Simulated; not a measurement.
# Structure of Pd₄S

Pd₄S, tetragonal, space group P4̄2₁c (No. 114), a = 5.059 Å and c = 5.487 Å. Cell and atoms were relaxed with LDA.

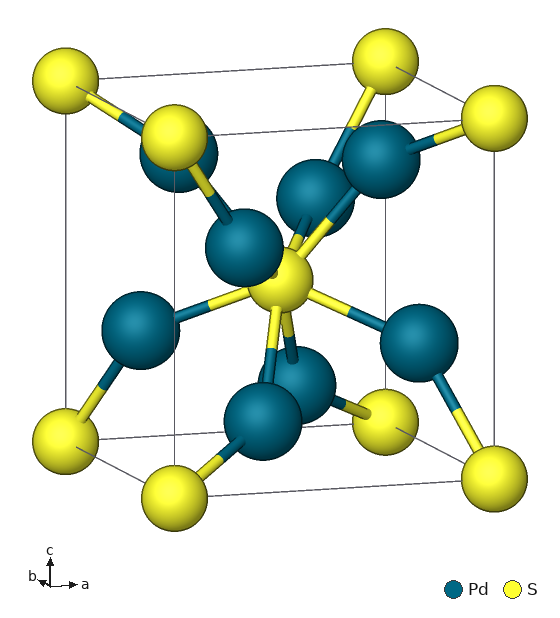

Thin lines mark the conventional cell.

## Exercises

1. How many S atoms surround each Pd, and how far away?
2. And seen from S: to which atoms is it bound?
3. Which formula do these two numbers give?

## Answers

1. Two S, 2.32–2.43 Å away.
2. To eight Pd.
3. Each Pd has 2 bonds to S and each S has 8 to Pd, so there are 2/8 S for each Pd: Pd₄S.

Whether Pd₄S takes this structure at room conditions isn't tested here.

The run (cell relaxation, LDA, Pd4S, 10 atoms, k-mesh 8×8×7, cutoff 420 eV) took 2.4 min on 4 threads of Arm Neoverse V2, shared host.
